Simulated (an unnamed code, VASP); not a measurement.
**CuRh2O4: VASP beside the unnamed code**

One calculation is typed for both programs; each brings its own data sets and cutoff. How far apart do they land?

Program: the unnamed code. Level of theory: plane waves, with VASP 6.6.1 beside it; single point at PBE, DFT+U. Results are calculated unless marked as measured.

## Step 1: The starting structure

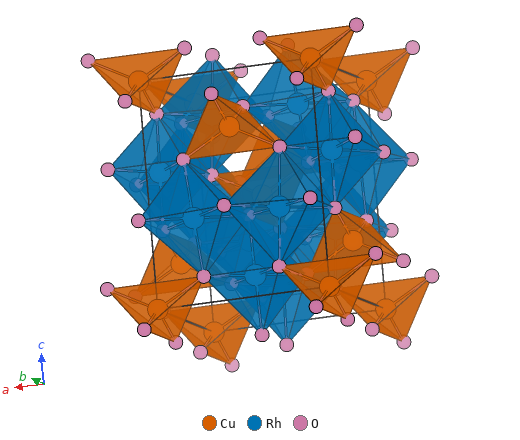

Start, viewed from a free direction; copper orange, rhodium blue, oxygen pink. This picture shows the conventional cell, with its axes. Some periodic images of atoms are drawn too.

Coordinates:

```cif
data_structure
_symmetry_space_group_name_H-M 'I4_1/amd:1'
_symmetry_Int_Tables_number 141
_cell_length_a 6.1756
_cell_length_b 6.1756
_cell_length_c 7.9006
_cell_angle_alpha 90.000
_cell_angle_beta 90.000
_cell_angle_gamma 90.000
_cell_volume 301.31
loop_
_atom_site_label
_atom_site_type_symbol
_atom_site_symmetry_multiplicity
_atom_site_Wyckoff_symbol
_atom_site_fract_x
_atom_site_fract_y
_atom_site_fract_z
_atom_site_occupancy
Cu1 Cu 4 a 0.00000 0.00000 0.00000 1
Rh1 Rh 8 d 0.00000 0.25000 0.62500 1
O1 O 16 h 0.00000 0.21930 0.36630 1
```

## Step 2: VASP: single point, PBE, DFT+U

A single point gives forces, pressure and levels at one fixed geometry, so differences don't come from the geometry; what else differs is listed under the comparison.

Lines of VASP's logs that name or quote its potential files are left out.

The input, INCAR:

```
SYSTEM = CuRh2O4
PREC = Normal
ENCUT = 480
EDIFF = 1E-06
NELM = 150
ISMEAR = -1
SIGMA = 0.1
LREAL = .FALSE.
ALGO = Normal
GGA = PE
NBANDS = 87
ISPIN = 2
MAGMOM = 1 1 1 -1 1 -1 0 0 0 0 0 0 0 0
LDAU = .TRUE.
LDAUTYPE = 2
LDAUL = 2 2 -1
LDAUU = 6 2 0
LDAUJ = 0 0 0
LDAUPRINT = 1
LASPH = .TRUE.
LMAXMIX = 4
LORBIT = 11
LWAVE = .FALSE.
LCHARG = .FALSE.
KPAR = 4
AMIX = 0.2
BMIX = 1E-04
AMIX_MAG = 0.8
BMIX_MAG = 1E-04
```

The input, POSCAR:

```
CuRh2O4
1.0
   -3.0878000000      3.0878000000      3.9503000000
    3.0878000000     -3.0878000000      3.9503000000
    3.0878000000      3.0878000000     -3.9503000000
Cu Rh O
2 4 8
Direct
    0.0000000000      0.0000000000      0.0000000000
    0.7500000000      0.2500000000      0.5000000000
    0.8750000000      0.6250000000      0.2500000000
    0.3750000000      0.6250000000      0.2500000000
    0.3750000000      0.6250000000      0.7500000000
    0.3750000000      0.1250000000      0.7500000000
    0.5856000000      0.3663000000      0.2193000000
    0.1163000000      0.3970000000      0.2807000000
    0.1470000000      0.3663000000      0.7807000000
    0.1163000000      0.8356000000      0.7193000000
    0.1644000000      0.8837000000      0.2807000000
    0.6337000000      0.4144000000      0.7807000000
    0.6030000000      0.8837000000      0.7193000000
    0.6337000000      0.8530000000      0.2193000000
```

The input, KPOINTS:

```
Automatic mesh
0
Gamma
6 6 6
0 0 0
```

PAW data sets: Cu, Rh_pv and O (PBE family, release 64).

The run is started by

```sh
> mpirun -np 4 vasp_std
```

Numbers of over 12 decimals in the logs are rounded to 6 here.

What it wrote:

```text
[banner, memory and clock lines left out]
running    4 mpi-ranks, on    1 nodes
 distrk:  each k-point on    1 cores,    4 groups
 distr:  one band on    1 cores,    1 groups

 POSCAR found type information on POSCAR CuRhO
 POSCAR found :  3 types and      14 ions
 LDA part: xc-table for (Slater+PW92), standard interpolation
 POSCAR, INCAR and KPOINTS ok, starting setup
 FFT: planning ... GRIDC
 FFT: planning ... GRID_SOFT
 FFT: planning ... GRID
 WAVECAR not read
 entering main loop
       N       E                     dE             d eps       ncg     rms          rms(c)
DAV:   1     0.187009086170E+04    0.18701E+04   -0.64187E+04 16859   0.183E+03
DAV:   2     0.171971730730E+03   -0.16981E+04   -0.15716E+04 17077   0.567E+02
DAV:   3    -0.685492964778E+02   -0.24052E+03   -0.21742E+03 16732   0.199E+02
DAV:   4    -0.849680005085E+02   -0.16419E+02   -0.15773E+02 19456   0.569E+01
DAV:   5    -0.855611810191E+02   -0.59318E+00   -0.59061E+00 19014   0.114E+01    0.512E+01
DAV:   6    -0.759726557602E+02    0.95885E+01   -0.22539E+01 22815   0.324E+01    0.340E+01
DAV:   7    -0.756584438334E+02    0.31421E+00   -0.12217E+01 23753   0.687E+01    0.274E+01
DAV:   8    -0.755080367387E+02    0.15041E+00   -0.35335E+00 23626   0.253E+01    0.195E+01
DAV:   9    -0.768080931428E+02   -0.13001E+01   -0.38812E+00 20376   0.485E+01    0.123E+01
DAV:  10    -0.760383977228E+02    0.76970E+00   -0.24413E+00 21712   0.431E+01    0.389E+00
DAV:  11    -0.760555382908E+02   -0.17141E-01   -0.63288E-01 24896   0.149E+01    0.158E+00
DAV:  12    -0.760933989355E+02   -0.37861E-01   -0.11924E-01 23676   0.224E+00    0.927E-01
DAV:  13    -0.761243090119E+02   -0.30910E-01   -0.19874E-02 23632   0.192E+00    0.723E-01
DAV:  14    -0.761333291951E+02   -0.90202E-02   -0.50863E-03 24697   0.121E+00    0.784E-01
DAV:  15    -0.761360600795E+02   -0.27309E-02   -0.16516E-02 24553   0.453E+00    0.434E-01
DAV:  16    -0.761355705845E+02    0.48950E-03   -0.16734E-02 25696   0.191E+00    0.136E-01
DAV:  17    -0.761357555185E+02   -0.18493E-03   -0.26720E-03 22905   0.305E-01    0.988E-02
DAV:  18    -0.761357789927E+02   -0.23474E-04   -0.46251E-04 24152   0.247E-01    0.607E-02
DAV:  19    -0.761357942551E+02   -0.15262E-04   -0.13256E-04 25778   0.317E-01    0.245E-02
DAV:  20    -0.761358033339E+02   -0.90788E-05   -0.80285E-05 22771   0.697E-02    0.118E-02
DAV:  21    -0.761358078389E+02   -0.45050E-05   -0.69784E-06 19473   0.763E-02    0.131E-02
DAV:  22    -0.761358086106E+02   -0.77168E-06   -0.56022E-06 17867   0.174E-02
   1 F= -.76135809E+02 E0= -.76104280E+02  d E =-.630566E-01  mag=     1.9275
```

Parts of OUTCAR (step 2):

```text
ion  position               nearest neighbor table
   1  0.000  0.000  0.000-   8 1.96  13 1.96  11 1.96  10 1.96
   2  0.750  0.250  0.500-   9 1.96  14 1.96  12 1.96   7 1.96
   3  0.875  0.625  0.250-   7 2.05  11 2.05  10 2.05  12 2.05   8 2.05  14 2.05   4 2.94   6 2.94
                             4 2.94   6 2.94   5 3.09   5 3.09
   4  0.375  0.625  0.250-   8 2.05  14 2.05  13 2.05   9 2.05   7 2.05  11 2.05   3 2.94   5 2.94
                             5 2.94   3 2.94   6 3.09   6 3.09
   5  0.375  0.625  0.750-   9 2.05  13 2.05   8 2.05  14 2.05  10 2.05  12 2.05   4 2.94   6 2.94
                             4 2.94   6 2.94   3 3.09   3 3.09
   6  0.375  0.125  0.750-  10 2.05  12 2.05  11 2.05   7 2.05   9 2.05  13 2.05   3 2.94   5 2.94
                             5 2.94   3 2.94   4 3.09   4 3.09
   7  0.586  0.366  0.219-   2 1.96   3 2.05   4 2.05   6 2.05
   8  0.116  0.397  0.281-   1 1.96   4 2.05   5 2.05   3 2.05
   9  0.147  0.366  0.781-   2 1.96   5 2.05   4 2.05   6 2.05
  10  0.116  0.836  0.719-   1 1.96   6 2.05   5 2.05   3 2.05
  11  0.164  0.884  0.281-   1 1.96   3 2.05   4 2.05   6 2.05
  12  0.634  0.414  0.781-   2 1.96   6 2.05   5 2.05   3 2.05
  13  0.603  0.884  0.719-   1 1.96   5 2.05   4 2.05   6 2.05
  14  0.634  0.853  0.219-   2 1.96   4 2.05   5 2.05   3 2.05

  LATTYP: Found a body centered tetragonal cell.
 ALAT       =     6.1756000000
 C/A-ratio  =     1.2793250858

 Subroutine GETGRP returns: Found 16 space group operations
 (whereof  8 operations were pure point group operations)

The static configuration has the point symmetry D_2d.
 The point group associated with its full space group is D_4h.

 Found     46 irreducible k-points:

   k-points           NKPTS =     46   k-points in BZ     NKDIM =     46   number of bands    NBANDS=     87

   dimension x,y,z NGX =    32 NGY =   32 NGZ =   32
   dimension x,y,z NGXF=    64 NGYF=   64 NGZF=   64

   ENCUT  =  480.0 eV  35.28 Ry    5.94 a.u.  10.52 10.52 10.52*2*pi/ulx,y,z

   NELECT =     130.0000    total number of electrons

 k-points in reciprocal lattice and weights: Automatic mesh
   0.00000000  0.00000000  0.00000000       0.005
   0.16666667  0.00000000 -0.00000000       0.019
   0.00000000  0.16666667 -0.00000000       0.019
   0.33333333  0.00000000  0.00000000       0.019
   0.00000000  0.33333333  0.00000000       0.019
   0.50000000 -0.00000000  0.00000000       0.009
  -0.00000000  0.50000000  0.00000000       0.009
   0.16666667  0.16666667 -0.00000000       0.037
   0.33333333  0.16666667 -0.00000000       0.037
[...]
-0.33333333 -0.33333333  0.33333333       0.009
   0.50000000  0.50000000  0.50000000       0.005

atom =   1  type =  1  l = 2

 onsite density matrix

spin component  1

  0.9747  0.0000  0.0000  0.0000  0.0000
  0.0000  0.9801  0.0000  0.0000  0.0000
  0.0000  0.0000  0.9729  0.0000 -0.0000
  0.0000  0.0000  0.0000  0.9801  0.0000
  0.0000  0.0000 -0.0000  0.0000  0.9998

spin component  2

  0.9737  0.0000  0.0000  0.0000  0.0000
  0.0000  0.9778  0.0000  0.0000  0.0000
  0.0000  0.0000  0.9706  0.0000 -0.0000
  0.0000  0.0000  0.0000  0.9778  0.0000
  0.0000  0.0000 -0.0000  0.0000  0.4051

 occupancies and eigenvectors

[...]
o =  0.9285  v = -0.0894 -0.9960 -0.0000  0.0000 -0.0000  0.0000  0.0000  0.0000  0.0000  0.0000      0.0000  0.0000  0.0000  0.0000  0.0000  0.0000  0.0000  0.0000  0.0000  0.0000

 average (electrostatic) potential at core
       1 -64.1676       2 -64.1676       3 -75.8623       4 -75.8622       5 -75.8623
       6 -75.8622       7 -69.3967       8 -69.3967       9 -69.3967      10 -69.3967
      11 -69.3967      12 -69.3967      13 -69.3967      14 -69.3967

 E-fermi :   6.5196

 spin component 1
 k-point     1 :       0.0000    0.0000    0.0000
  band No.  band energies     occupation
    ...
     62       5.2027      1.00000
     63       5.6471      0.99984
     64       5.8856      0.99824
     65       5.8857      0.99824
     66       6.2270      0.94912
     67       8.9865      0.00000
     68       8.9866      0.00000
     69       9.2174      0.00000
     70       9.3372      0.00000
     71       9.4022      0.00000
    ...

 k-point     2 :       0.1667    0.0000   -0.0000
  band No.  band energies     occupation
    ...
     62       5.3002      0.99999
     63       5.6471      0.99984
     64       5.8455      0.99882
     65       5.8894      0.99817
     66       6.1939      0.96293
     67       8.8978      0.00000
     68       8.9495      0.00000
     69       9.1587      0.00000
     70       9.2672      0.00000
     71       9.3208      0.00000
    ...

 k-point     3 :       0.0000    0.1667   -0.0000
  band No.  band energies     occupation
    ...
     62       5.3003      0.99999
     63       5.6471      0.99984
     64       5.8456      0.99882
     65       5.8893      0.99817
     66       6.1939      0.96293
     67       8.8977      0.00000
     68       8.9496      0.00000
     69       9.1587      0.00000
     70       9.2672      0.00000
     71       9.3209      0.00000
    ...

 k-point     4 :       0.3333    0.0000    0.0000
  band No.  band energies     occupation
    ...
     62       5.4951      0.99996
     63       5.6043      0.99989
     64       5.7961      0.99928
     65       5.8651      0.99856
     66       6.1183      0.98223
     67       8.7305      0.00000
     68       8.8754      0.00000
     69       9.0267      0.00000
     70       9.0726      0.00000
     71       9.1793      0.00000
    ...

 k-point     5 :       0.0000    0.3333    0.0000
  band No.  band energies     occupation
    ...
     62       5.4951      0.99996
     63       5.6044      0.99989
     64       5.7962      0.99928
     65       5.8650      0.99857
     66       6.1183      0.98224
     67       8.7305      0.00000
     68       8.8755      0.00000
     69       9.0267      0.00000
     70       9.0726      0.00000
     71       9.1793      0.00000
    ...

 k-point     6 :       0.5000   -0.0000    0.0000
  band No.  band energies     occupation
    ...
     62       5.5343      0.99995
     63       5.5640      0.99993
     64       5.7946      0.99929
     65       5.8111      0.99916
     66       6.0781      0.98805
     67       8.6589      0.00000
     68       8.8489      0.00000
     69       8.9518      0.00000
     70       8.9704      0.00000
     71       9.0291      0.00000
    ...

  Total        3.8912347      3.8906941      4.3337832      0.0000000      0.0000000      0.0000000
  in kB       41.3818227     41.3760736     46.0881597      0.0000000      0.0000000      0.0000000
  external PRESSURE =      42.9486854 kB  Pullay stress =       0.0000000 kB

  energy-cutoff  :      480.00
  volume of cell :      150.66
      direct lattice vectors                 reciprocal lattice vectors
    -3.087800000  3.087800000  3.950300000     0.000000000  0.161927586  0.126572665
     3.087800000 -3.087800000  3.950300000     0.161927586  0.000000000  0.126572665
     3.087800000  3.087800000 -3.950300000     0.161927586  0.161927586  0.000000000

 POSITION                                       TOTAL-FORCE (eV/Angst)
 -----------------------------------------------------------------------------------
      0.00000      0.00000      0.00000        -0.000000      0.000000     -0.000005
     -0.00000      3.08780      1.97515        -0.000000     -0.000000      0.000005
      0.00000      1.54390      4.93788        -0.000000      0.000000     -0.000000
      1.54390      0.00000      2.96272        -0.000000     -0.000000     -0.000000
      3.08780      1.54390      0.98758        -0.000000      0.000000     -0.000000
      1.54390      3.08780     -0.98757        -0.000000      0.000000     -0.000000
      0.00000      1.35431      2.89399        -0.000000     -0.339190      0.156930
      1.73349      0.00000      0.91884         0.339210      0.000000      0.156927
      3.08780      1.73349     -1.05631        -0.000000      0.339190      0.156930
      4.44211     -0.00000      0.91884        -0.339210     -0.000000      0.156927
      3.08780     -1.35431      3.03146        -0.000000      0.339190     -0.156930
      1.73349      3.08780      1.05631         0.339210      0.000000     -0.156927
      3.08780      1.35431      3.03146        -0.000000     -0.339190     -0.156930
      1.35431     -0.00000      5.00661        -0.339210      0.000000     -0.156927
 -----------------------------------------------------------------------------------
    total drift:                                0.000000     -0.000000      0.000000

  FREE ENERGIE OF THE ION-ELECTRON SYSTEM (eV)
  ---------------------------------------------------
  free  energy   TOTEN  =       -76.1358086106 eV

  energy  without entropy=      -76.0727519957  energy(sigma->0) =      -76.10428030

 total charge
# of ion       s       p       d       tot
------------------------------------------
    1        0.338   0.366   9.191   9.895
    2        0.338   0.366   9.191   9.895
    3        0.328   6.310   7.063  13.701
    4        0.328   6.310   7.063  13.701
    5        0.328   6.310   7.063  13.701
    6        0.328   6.310   7.063  13.701
    7        1.560   3.423   0.000   4.984
    8        1.560   3.423   0.000   4.984
    9        1.560   3.423   0.000   4.984
   10        1.560   3.423   0.000   4.984
   11        1.560   3.423   0.000   4.984
   12        1.560   3.423   0.000   4.984
   13        1.560   3.423   0.000   4.984
   14        1.560   3.423   0.000   4.984
--------------------------------------------------
tot         14.471  53.357  46.636 114.463

 magnetization (x)
# of ion       s       p       d       tot
------------------------------------------
    1       -0.000   0.009   0.603   0.611
    2       -0.000   0.009   0.603   0.611
    3        0.002   0.002   0.066   0.070
    4        0.002   0.002   0.065   0.070
    5        0.002   0.002   0.066   0.070
    6        0.002   0.002   0.065   0.070
    7        0.003   0.046   0.000   0.049
    8        0.003   0.046   0.000   0.049
    9        0.003   0.046   0.000   0.049
   10        0.003   0.046   0.000   0.049
   11        0.003   0.046   0.000   0.049
   12        0.003   0.046   0.000   0.049
   13        0.003   0.046   0.000   0.049
   14        0.003   0.046   0.000   0.049
--------------------------------------------------
tot          0.029   0.398   1.468   1.894

[... 6 further parts left out ...]
```

The run ends at a pressure of 4.29 GPa, with forces up to 0.37 eV/Å.

[end of part 1 of 2]

[Lines on the potential files, build, host, timing and source positions are cut from VASP's logs without a mark.]

[Logs are printed without paths, hosts, clocks, repeated set-up lines and the standing remarks that a program may print on its own settings, such as how far it seeks lower states.]

[Hosts, paths, dates, database ids (printed as entryN), source tags and the programs' standing remarks are cut or masked in the printed files.]
